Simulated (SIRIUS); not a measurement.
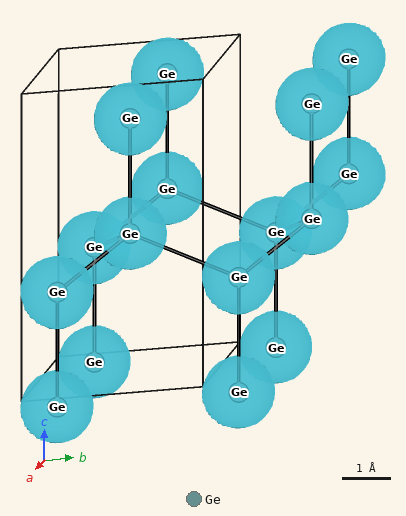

*Ge. Isosurface of the total electron density at 1 e/Å³ (cyan), seen slightly off an axis. Sticks mark near contacts.*

Space group P6₃/mmc; a structure from a database of computed crystals, not necessarily the ambient phase.

Level of theory: SIRIUS, Kohn-Sham DFT of a periodic cell, PBEsol, all-electron FP-LAPW.

The calculation treats all electrons.

The calculation's input:

```
{
  "control": {
    "processing_unit": "cpu",
    "std_evp_solver_name": "lapack",
    "gen_evp_solver_name": "lapack",
    "verbosity": 2,
    "print_forces": true,
    "ortho_rf": true,
    "use_second_variation": true,
    "rmt_max": 3.0,
    "num_bands_to_print": 24,
    "save_wf": true
  },
  "parameters": {
    "electronic_structure_method": "full_potential_lapwlo",
    "xc_functionals": ["XC_GGA_X_PBE_SOL", "XC_GGA_C_PBE_SOL"],
    "core_relativity": "dirac",
    "valence_relativity": "iora",
    "num_fv_states": 53,
    "smearing": "fermi_dirac",
    "smearing_width": 0.0018374661,
    "pw_cutoff": 20,
    "gk_cutoff": 3.77,
    "lmax_apw": 10,
    "lmax_rho": 8,
    "lmax_pot": 8,
    "num_mag_dims": 0,
    "auto_rmt": 0,
    "ngridk": [8, 8, 4],
    "shiftk": [0, 0, 0],
    "num_dft_iter": 80,
    "energy_tol": 1e-07,
    "density_tol": 1e-05,
    "use_symmetry": true
  },
  "settings": {"tol_ne": 1e-10},
  "iterative_solver": {"type": "exact"},
  "mixer": {"type": "anderson", "beta": 0.5, "max_history": 8},
  "unit_cell": {
    "lattice_vectors": [[7.5543424031, 0.0, 0.0], [-3.7771712017, 6.5422524301, 0.0], [0.0, 0.0, 12.4710169184]],
    "atom_types": ["Ge"],
    "atom_files": {"Ge": "Ge.json"},
    "atoms": {
      "Ge": [
        [0.3333333333, 0.6666666667, 0.93709875],
        [0.6666666667, 0.3333333333, 0.43709875],
        [0.3333333333, 0.6666666667, 0.56290125],
        [0.6666666667, 0.3333333333, 0.06290125]
      ]
    }
  }
}
```

Launched as:

```sh
OMP_NUM_THREADS=1 sirius.scf --input=sirius_start.json --output=start.json
OMP_NUM_THREADS=1 sirius.scf --input=sirius.json --output=output.json --task=1
```

Below, planes, directions and counts refer to the conventional cell (a = 4.00 Å, b = 4.00 Å, c = 6.60 Å, α = 90.00°, β = 90.00°, γ = 120.00°).

Which contacts does the surface bridge?

At this value the density breaks into separate islands. It bridges none of the near contacts. It is pinched off along the sampled Ge–Ge (2.45 Å) contacts. On the grid the lowest density along these lines, outside the cores, is 0.5 e/Å³ (Ge–Ge, 2.45 Å).

Run time: a run of the PBEsol single point behind this (4 atoms in its input) needed 3.6 min of wall time on one thread of Intel Xeon Platinum 8259CL (Skylake/Cascade Lake). The host was shared with other jobs, which can slow a run.
